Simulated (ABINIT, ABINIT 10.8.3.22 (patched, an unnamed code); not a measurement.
**A GW run on SrCl2 (Fm-3m) in ABINIT, with inputs changed**

Aim: change inputs of a GW run on SrCl2 (Fm-3m) and see what moves.

Calculated with ABINIT 10.8.3.22 (patched build); PBE and many-body steps on it, plane waves.

### 1. Starting point

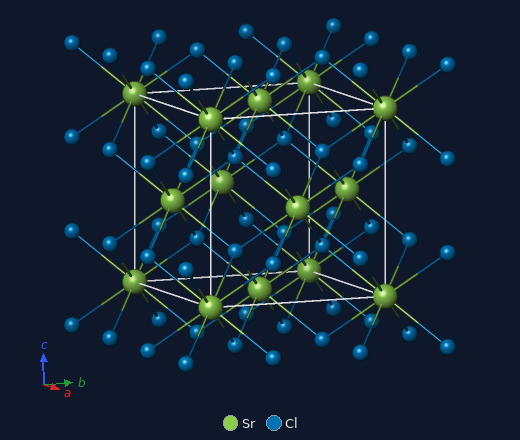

Start, viewed slightly off an axis; strontium green, chlorine blue. This picture shows the conventional cell, with its axes. Some periodic images of atoms are drawn too.

The cell and positions come from the Crystallography Open Database and are kept as given unless a step says otherwise.

### 2. Screening, 2×2×2 mesh, 68 bands, screening to 114.3 eV

This step: ABINIT 10.8.3.22 (patched build); RPA screening on PBE, plane waves, norm-conserving pseudopotentials.

The RPA dielectric matrix is built and inverted for each q.

Contents of run.abi:

```
acell 3*1.0 Angstrom
rprim 
  -0.000000000000 3.488350000000 3.488350000000
  3.488350000000 0.000000000000 3.488350000000
  3.488350000000 3.488350000000 -0.000000000000
ntypat 2
znucl 38 17
natom 3
typat 1 2 2
xred 
  0.000000000000 0.000000000000 0.000000000000
  0.250000000000 0.250000000000 0.250000000000
  0.750000000000 0.750000000000 0.750000000000
pp_dirpath "pseudos"
pseudos "Sr.upf, Cl.upf"
ecut 28
ngkpt 2 2 2
nshiftk 1
shiftk 0 0 0
kptopt 1
chksymbreak 0
istwfk *1
occopt 1
irdwfk 1
optdriver 3
nband 68
ecuteps 4.2
inclvkb 2
awtr 1
symchi 1
indata_prefix "in"
outdata_prefix "out"
tmpdata_prefix "tmp"
```

Launch:

```bash
> abinit run.abi > log
```

The program printed:

```text
.Version 10.8.3.22 of ABINIT. v10.8.2 released Aug 2026.

 Symmetries : space group Fm -3 m (#225); Bravais cF (face-center cubic)
[... echo of the input left out ...]
== DATASET  1 ==================================================================
-   mpi_nproc: 1, omp_nthreads: -1 (-1 if OMP is not activated)

--- !DatasetInfo
iteration_state: {dtset: 1, }
dimensions: {natom: 3, nkpt: 3, mband: 68, nsppol: 1, nspinor: 1, nspden: 1, mpw: 4088, }
cutoff_energies: {ecut:  28.0, pawecutdg:  -1.0, }
electrons: {nelect:   2.40000000E+01, charge:   0.00000000E+00, occopt:   1.00000000E+00, tsmear:   1.00000000E-02, }

 SCREENING: Calculation of the susceptibility and dielectric matrices

 Based on a program developped by R.W. Godby, V. Olevano, G. Onida, and L. Reining.
 Incorporated in ABINIT by V. Olevano, G.-M. Rignanese, and M. Torrent.
.Using double precision arithmetic ; gwpc =  8

[... cell and pseudopotentials left out ...]
--------------------------------------------------------------------------------

 ==== K-mesh for the wavefunctions ====
 Number of points in the irreducible wedge :     3
[... list of points left out ...]
 Together with 48 symmetry operations and time-reversal symmetry
 yields     8 points in the full Brillouin Zone.

 ==== Q-mesh for the screening function ====
 Number of points in the irreducible wedge :     3
[... list of points left out ...]
 Together with 48 symmetry operations and time-reversal symmetry
 yields     8 points in the full Brillouin Zone.

 setmesh: FFT mesh size selected  =    32x   32x   32
          total number of points  =        32768

 vcoul_init : cutoff-mode = AUXILIARY_FUNCTION
 q-points for optical limit:   1
     1)      0.000010    0.000020    0.000030

- screening: taking advantage of time-reversal symmetry
- Maximum band index for partially occupied states nbvw = 12
- Remaining bands to be divided among processors   nbcw = 56
- Number of bands treated by each node ~56

 Number of electrons calculated from density =   24.0000; Expected =   24.0000
 average of density, n =  0.041891
 r_s =    1.7862
 omega_plasma =   19.7432 [eV]

 calculating chi0 at frequencies [eV] :
  1    0.000000E+00    0.000000E+00
  2    0.000000E+00    1.974321E+01

--------------------------------------------------------------------------------
  q-point number  1        q = ( 0.000000, 0.000000, 0.000000) [r.l.u.]
--------------------------------------------------------------------------------
[... chi0 elements left out ...]
 For q-point:  0.000010 0.000020 0.000030
  dielectric constant =   2.8636
  dielectric constant without local fields =   3.3705

  Average fulfillment of the sum rule on Im[epsilon] for q-point    1 :     60.57  [%]
[... wings left out ...]
  q-point number  2        q = ( 0.500000, 0.000000, 0.000000) [r.l.u.]
--------------------------------------------------------------------------------
[... chi0 elements left out ...]
  Average fulfillment of the sum rule on Im[epsilon] for q-point    2 :     69.26  [%]

 [... 1 further q-points ...]
```

It took 7.7 s on 1 MPI rank of Intel Xeon Platinum 8559C (Emerald Rapids), shared host; peak memory 0.2 GiB.

Numbers from this step:

```
ε∞ with local fields, on this mesh, along the program's q direction : 2.864
the same without local fields                                       : 3.370
plasma frequency                                                    : 19.74 eV
plane waves in the screening matrix                                 : 259
```

Local fields lower ε∞ by 15 %. On a Γ-centred mesh this coarse the value itself is usually too large, while a short band sum pulls it down.

### 3. Base

The self-energy is evaluated for the states that the input lists, and the levels follow from it, in one-shot runs by the linearised quasiparticle equation.

This step: G0W0 on PBE, plane waves, norm-conserving pseudopotentials.

Changes to run.abi since step 2:

```diff
@@ -24,8 +24,17 @@
 irdwfk 1
-optdriver 3
+optdriver 4
 nband 68
+gwcalctyp 0
+ecutsigx 28
+symsigma 1
+nkptgw 2
+kptgw 
+  0.5000000000 0.5000000000 0.0000000000
+  0.0000000000 0.0000000000 0.0000000000
+bdgw 
+  10 14
+  10 15
 ecuteps 4.2
-inclvkb 2
-awtr 1
-symchi 1
+irdscr 1
+ppmodel 1
 indata_prefix "in"
```

Launch:

```bash
> abinit run.abi > log
```

The program printed:

```text
.Version 10.8.3.22 of ABINIT. v10.8.2 released Aug 2026.

 Symmetries : space group Fm -3 m (#225); Bravais cF (face-center cubic)
[... echo of the input left out ...]
== DATASET  1 ==================================================================
-   mpi_nproc: 1, omp_nthreads: -1 (-1 if OMP is not activated)

--- !DatasetInfo
iteration_state: {dtset: 1, }
dimensions: {natom: 3, nkpt: 3, mband: 68, nsppol: 1, nspinor: 1, nspden: 1, mpw: 4088, }
cutoff_energies: {ecut:  28.0, pawecutdg:  -1.0, }
electrons: {nelect:   2.40000000E+01, charge:   0.00000000E+00, occopt:   1.00000000E+00, tsmear:   1.00000000E-02, }

 SIGMA: Calculation of the GW corrections

 Based on a program developped by R.W. Godby, V. Olevano, G. Onida, and L. Reining.
 Incorporated in ABINIT by V. Olevano, G.-M. Rignanese, and M. Torrent.
.Using double precision arithmetic ; gwpc =  8

[... cell and pseudopotentials left out ...]
--------------------------------------------------------------------------------

 ==== K-mesh for the wavefunctions ====
 Number of points in the irreducible wedge :     3
[... list of points left out ...]
 Together with 48 symmetry operations and time-reversal symmetry
 yields     8 points in the full Brillouin Zone.

 ==== Q-mesh for screening function ====
 Number of points in the irreducible wedge :     3
[... list of points left out ...]
 Together with 48 symmetry operations and time-reversal symmetry
 yields     8 points in the full Brillouin Zone.

 vcoul_init : cutoff-mode = AUXILIARY_FUNCTION
 q-points for optical limit:   1
     1)      0.000010    0.000020    0.000030
 setmesh: FFT mesh size selected  =    45x   45x   45
          total number of points  =        91125

 Number of electrons calculated from density =   24.0000; Expected =   24.0000
 average of density, n =  0.041891
 r_s =    1.7862
 omega_plasma =   19.7432 [eV]

 === KS Band Gaps ===
  >>>> For spin  1
   Minimum direct gap =   5.5119 [eV], located at k-point      :   0.5000  0.5000  0.0000
   Fundamental gap    =   5.3429 [eV], Top of valence bands at :   0.5000  0.5000  0.0000
                                       Bottom of conduction at :   0.0000  0.0000  0.0000
 SIGMA fundamental parameters:
 PLASMON POLE MODEL  1
 number of plane-waves for SigmaX                 4015
 number of plane-waves for SigmaC and W            259
 number of plane-waves for wavefunctions          4015
 number of bands                                    68
 number of independent spin polarizations            1
 number of spinorial components                      1
 number of k-points in IBZ                           3
 number of q-points in IBZ                           3
 number of symmetry operations                      48
 number of k-points in BZ                            8
 number of q-points in BZ                            8
 number of frequencies for dSigma/dE                 9
 frequency step for dSigma/dE [eV]                0.25
 number of omega for Sigma on real axis              0
 max omega for Sigma on real axis  [eV]           0.00
 zcut for avoiding poles [eV]                     0.10

 EPSILON^-1 parameters (SCR file):
 dimension of the eps^-1 matrix on file            259
 dimension of the eps^-1 matrix used               259
 number of plane-waves for wavefunctions          4015
 number of bands                                    68
 number of q-points in IBZ                           3
 number of frequencies                               2
 number of real frequencies                          1
 number of imag frequencies                          1

 matrix elements of self-energy operator (all in [eV])

 Perturbative Calculation

--- !SelfEnergy_ee
iteration_state: {dtset: 1, }
kpoint     : [   0.500,    0.500,    0.000, ]
spin       : 1
KS_gap     :    5.512
QP_gap     :    7.830
Delta_QP_KS:    2.318
data: !SigmaeeData |
     Band     E0 <VxcDFT>   SigX SigC(E0)      Z dSigC/dE  Sig(E)    E-E0       E
       10   1.271 -14.390 -18.136   2.509   0.812  -0.232 -15.394  -1.004   0.267
       11   1.271 -14.390 -18.136   2.509   0.812  -0.232 -15.394  -1.004   0.267
       12   1.668 -14.805 -18.519   2.521   0.811  -0.232 -15.773  -0.968   0.699
       13   7.179  -8.452  -4.054  -2.836   0.864  -0.158  -7.103   1.350   8.529
       14   8.722 -11.003  -5.545  -3.057   0.855  -0.170  -8.951   2.052  10.774

--- !SelfEnergy_ee
iteration_state: {dtset: 1, }
kpoint     : [   0.000,    0.000,    0.000, ]
spin       : 1
KS_gap     :    5.677
QP_gap     :    7.662
Delta_QP_KS:    1.985
data: !SigmaeeData |
     Band     E0 <VxcDFT>   SigX SigC(E0)      Z dSigC/dE  Sig(E)    E-E0       E
       10   1.333 -14.472 -18.305   2.556   0.812  -0.232 -15.508  -1.036   0.297
       11   1.333 -14.472 -18.305   2.556   0.812  -0.232 -15.508  -1.036   0.297
       12   1.333 -14.472 -18.305   2.556   0.812  -0.232 -15.508  -1.036   0.297
       13   7.010  -7.720  -3.616  -3.005   0.864  -0.158  -6.771   0.949   7.960
       14   7.776  -9.730  -4.691  -2.946   0.860  -0.163  -7.930   1.800   9.575
       15   7.776  -9.730  -4.691  -2.946   0.860  -0.163  -7.930   1.800   9.575

== END DATASET(S) ==============================================================
================================================================================

 -outvars: echo values of variables after computation  --------
           etotal      0.0000000000E+00
            nband          68
             nkpt           3
          spgroup         225
 [... the other variables as echoed above ...]

 Calculation completed.
```

Elapsed: 9.6 s, on 1 MPI rank; peak memory 0.22 GiB.

This step gave:

```yaml
g0w0_gap_on_the_points_computed: 7.261 eV
starting_gap_on_the_mesh: 5.343 eV
k_of_the_valence_top: 0.5, 0.5, 0
k_of_the_conduction_bottom: 0, 0, 0
z_at_the_valence_top: 0.811
z_at_the_conduction_bottom: 0.864
least_direct_g0w0_gap_on_the_computed_points: 7.663 eV
```

The gap on the mesh goes from 5.34 eV to 7.26 eV, a correction of +1.92 eV.

### 4. Smaller part of the screening matrix

Changes to run.abi since step 3:

```diff
@@ -36,3 +36,3 @@
   10 15
-ecuteps 4.2
+ecuteps 2.1
 irdscr 1
```

Launch:

```bash
> abinit run.abi > log
```

The program printed:

```text
.Version 10.8.3.22 of ABINIT. v10.8.2 released Aug 2026.

 Symmetries : space group Fm -3 m (#225); Bravais cF (face-center cubic)
[... echo of the input left out ...]
== DATASET  1 ==================================================================
-   mpi_nproc: 1, omp_nthreads: -1 (-1 if OMP is not activated)

--- !DatasetInfo
iteration_state: {dtset: 1, }
dimensions: {natom: 3, nkpt: 3, mband: 68, nsppol: 1, nspinor: 1, nspden: 1, mpw: 4088, }
cutoff_energies: {ecut:  28.0, pawecutdg:  -1.0, }
electrons: {nelect:   2.40000000E+01, charge:   0.00000000E+00, occopt:   1.00000000E+00, tsmear:   1.00000000E-02, }

 SIGMA: Calculation of the GW corrections

 Based on a program developped by R.W. Godby, V. Olevano, G. Onida, and L. Reining.
 Incorporated in ABINIT by V. Olevano, G.-M. Rignanese, and M. Torrent.
.Using double precision arithmetic ; gwpc =  8

[... cell and pseudopotentials left out ...]
--------------------------------------------------------------------------------

 ==== K-mesh for the wavefunctions ====
 Number of points in the irreducible wedge :     3
[... list of points left out ...]
 Together with 48 symmetry operations and time-reversal symmetry
 yields     8 points in the full Brillouin Zone.

 ==== Q-mesh for screening function ====
 Number of points in the irreducible wedge :     3
[... list of points left out ...]
 Together with 48 symmetry operations and time-reversal symmetry
 yields     8 points in the full Brillouin Zone.

 vcoul_init : cutoff-mode = AUXILIARY_FUNCTION
 q-points for optical limit:   1
     1)      0.000010    0.000020    0.000030
 setmesh: FFT mesh size selected  =    45x   45x   45
          total number of points  =        91125

 Number of electrons calculated from density =   24.0000; Expected =   24.0000
[...]
number of omega for Sigma on real axis              0
 max omega for Sigma on real axis  [eV]           0.00
 zcut for avoiding poles [eV]                     0.10

 EPSILON^-1 parameters (SCR file):
 dimension of the eps^-1 matrix on file            259
 dimension of the eps^-1 matrix used                65
 number of plane-waves for wavefunctions          4015
 number of bands                                    68
 number of q-points in IBZ                           3
 number of frequencies                               2
 number of real frequencies                          1
 number of imag frequencies                          1

 matrix elements of self-energy operator (all in [eV])

 Perturbative Calculation

--- !SelfEnergy_ee
iteration_state: {dtset: 1, }
kpoint     : [   0.500,    0.500,    0.000, ]
spin       : 1
KS_gap     :    5.512
QP_gap     :    7.746
Delta_QP_KS:    2.234
data: !SigmaeeData |
     Band     E0 <VxcDFT>   SigX SigC(E0)      Z dSigC/dE  Sig(E)    E-E0       E
       10   1.271 -14.390 -18.136   2.544   0.824  -0.213 -15.381  -0.991   0.280
       11   1.271 -14.390 -18.136   2.544   0.824  -0.213 -15.381  -0.991   0.280
       12   1.668 -14.805 -18.519   2.570   0.825  -0.213 -15.749  -0.944   0.724
[...]
--- !SelfEnergy_ee
iteration_state: {dtset: 1, }
kpoint     : [   0.000,    0.000,    0.000, ]
spin       : 1
KS_gap     :    5.677
QP_gap     :    7.601
Delta_QP_KS:    1.924
data: !SigmaeeData |
     Band     E0 <VxcDFT>   SigX SigC(E0)      Z dSigC/dE  Sig(E)    E-E0       E
[...]
14   7.776  -9.730  -4.691  -3.054   0.862  -0.161  -8.019   1.710   9.486
       15   7.776  -9.730  -4.691  -3.054   0.862  -0.161  -8.019   1.710   9.486

== END DATASET(S) ==============================================================
================================================================================

 -outvars: echo values of variables after computation  --------
           etotal      0.0000000000E+00
            nband          68
             nkpt           3
          spgroup         225
 [... the other variables as echoed above ...]

 Calculation completed.
```

Run time: 3.5 s. Hardware: 1 MPI rank; peak memory 0.19 GiB.

This step gave:

| Quantity | Value |
| --- | --- |
| G0W0 gap on the points computed | 7.191 eV |
| starting gap on the mesh | 5.343 eV |
| k of the valence top | 0.5, 0.5, 0 |
| k of the conduction bottom | 0, 0, 0 |
| Z at the valence top | 0.825 |
| Z at the conduction bottom | 0.867 |
| least direct G0W0 gap on the computed points | 7.601 eV |

### 5. Screening cutoff above the file's

Changes to run.abi since step 4:

```diff
@@ -36,3 +36,3 @@
   10 15
-ecuteps 2.1
+ecuteps 16.8
 irdscr 1
```

Launch:

```bash
> abinit run.abi > log
```

The program printed:

```text
.Version 10.8.3.22 of ABINIT. v10.8.2 released Aug 2026.

 Symmetries : space group Fm -3 m (#225); Bravais cF (face-center cubic)
[... echo of the input left out ...]
== DATASET  1 ==================================================================
-   mpi_nproc: 1, omp_nthreads: -1 (-1 if OMP is not activated)

--- !DatasetInfo
iteration_state: {dtset: 1, }
dimensions: {natom: 3, nkpt: 3, mband: 68, nsppol: 1, nspinor: 1, nspden: 1, mpw: 4088, }
cutoff_energies: {ecut:  28.0, pawecutdg:  -1.0, }
electrons: {nelect:   2.40000000E+01, charge:   0.00000000E+00, occopt:   1.00000000E+00, tsmear:   1.00000000E-02, }

 SIGMA: Calculation of the GW corrections

 Based on a program developped by R.W. Godby, V. Olevano, G. Onida, and L. Reining.
 Incorporated in ABINIT by V. Olevano, G.-M. Rignanese, and M. Torrent.
.Using double precision arithmetic ; gwpc =  8

[... cell and pseudopotentials left out ...]
--------------------------------------------------------------------------------

 ==== K-mesh for the wavefunctions ====
 Number of points in the irreducible wedge :     3
[... list of points left out ...]
 Together with 48 symmetry operations and time-reversal symmetry
 yields     8 points in the full Brillouin Zone.

 ==== Q-mesh for screening function ====
 Number of points in the irreducible wedge :     3
[... list of points left out ...]
 Together with 48 symmetry operations and time-reversal symmetry
 yields     8 points in the full Brillouin Zone.

 vcoul_init : cutoff-mode = AUXILIARY_FUNCTION
 q-points for optical limit:   1
     1)      0.000010    0.000020    0.000030
 setmesh: FFT mesh size selected  =    45x   45x   45
          total number of points  =        91125

 Number of electrons calculated from density =   24.0000; Expected =   24.0000
[...]
number of omega for Sigma on real axis              0
 max omega for Sigma on real axis  [eV]           0.00
 zcut for avoiding poles [eV]                     0.10

 EPSILON^-1 parameters (SCR file):
 dimension of the eps^-1 matrix on file            259
 dimension of the eps^-1 matrix used               259
 number of plane-waves for wavefunctions          4015
 number of bands                                    68
 number of q-points in IBZ                           3
 number of frequencies                               2
 number of real frequencies                          1
 number of imag frequencies                          1

 matrix elements of self-energy operator (all in [eV])

 Perturbative Calculation

--- !SelfEnergy_ee
iteration_state: {dtset: 1, }
kpoint     : [   0.500,    0.500,    0.000, ]
spin       : 1
KS_gap     :    5.512
QP_gap     :    7.830
Delta_QP_KS:    2.318
data: !SigmaeeData |
     Band     E0 <VxcDFT>   SigX SigC(E0)      Z dSigC/dE  Sig(E)    E-E0       E
       10   1.271 -14.390 -18.136   2.509   0.812  -0.232 -15.394  -1.004   0.267
       11   1.271 -14.390 -18.136   2.509   0.812  -0.232 -15.394  -1.004   0.267
       12   1.668 -14.805 -18.519   2.521   0.811  -0.232 -15.773  -0.968   0.699
[...]
--- !SelfEnergy_ee
iteration_state: {dtset: 1, }
kpoint     : [   0.000,    0.000,    0.000, ]
spin       : 1
KS_gap     :    5.677
QP_gap     :    7.662
Delta_QP_KS:    1.985
data: !SigmaeeData |
     Band     E0 <VxcDFT>   SigX SigC(E0)      Z dSigC/dE  Sig(E)    E-E0       E
[...]
14   7.776  -9.730  -4.691  -2.946   0.860  -0.163  -7.930   1.800   9.575
       15   7.776  -9.730  -4.691  -2.946   0.860  -0.163  -7.930   1.800   9.575

== END DATASET(S) ==============================================================
================================================================================

 -outvars: echo values of variables after computation  --------
           etotal      0.0000000000E+00
            nband          68
             nkpt           3
          spgroup         225
 [... the other variables as echoed above ...]

 Calculation completed.
```

Run time: 10 s. Hardware: 1 MPI rank; peak memory 0.22 GiB.

The run ended normally, though the input holds a fault or crude settings.

The fault put into this input: screening cutoff above the file's. It printed a gap of 7.26 eV, the value of the sound run: the program fell back on what its files hold, so an unchanged gap is no proof of convergence.

### 6. Side by side

Times are wall times on 1 MPI rank of Intel Xeon Platinum 8559C (Emerald Rapids), shared host, good to a factor of about two. A run's time includes the screening step that it read.

| run | mesh | bands | screening cutoff (eV) | DFT gap (eV) | gap on the mesh (eV) | direct (eV) | ε∞ used | time |
| --- | --- | --- | --- | --- | --- | --- | --- | --- |
| base | 2×2×2 | 68 | 114.3 | 5.343 | 7.261 | 7.663 | 2.86 | 17 s |
| smaller part of the screening matrix | 2×2×2 | 68 | 57.1 | 5.343 | 7.191 | 7.601 | 2.86 | 11 s |

### 7. What came out

```json
{
  "base": "7.261 eV",
  "smaller part of the screening matrix": "7.191 eV",
  "known limits": "not at the basis limit; no spin-orbit coupling; coarse k mesh"
}
```

What this shows: Smaller part of the screening matrix: −0.070 eV against base (keys changed: ecuteps). Bands and cutoff are finite, so the gap is not at the basis limit. The miss can reach some tenths of an eV and take either sign; the mesh is an error of its own. In the G0W0 runs levels were corrected at 2 k points alone, so a gap called «on the mesh» is the least over those, and an edge elsewhere would be missed. The 2×2×2 mesh is coarse for this cell, which bears on the long-range parts of exchange and screening. The many-body steps are scalar-relativistic: spin-orbit coupling is not in them.

[Paths, hosts, dates, memory and timing lines, banners, echoed tables and standing remarks are left out of the program output.]

[Logs are printed without paths, hosts, clocks, repeated set-up lines and the standing remarks that a program may print on its own settings, such as how far it seeks lower states.]

[Runs of the session that timed out or met a known fault of the program may be left out.]

[Hosts, paths, dates, database ids (printed as entryN), source tags and the programs' standing remarks are cut or masked in the printed files.]

[G0W0 gaps are taken among the corrected bands and points alone; a level outside them can change the order at an edge.]

[Where the unnamed code stands beside ABINIT at settings called matched, ABINIT's density can come from a denser mesh and the files from another edition; pairs whose starting gaps differed by over 0.03 eV were left out, so agreement reads better than it is.]
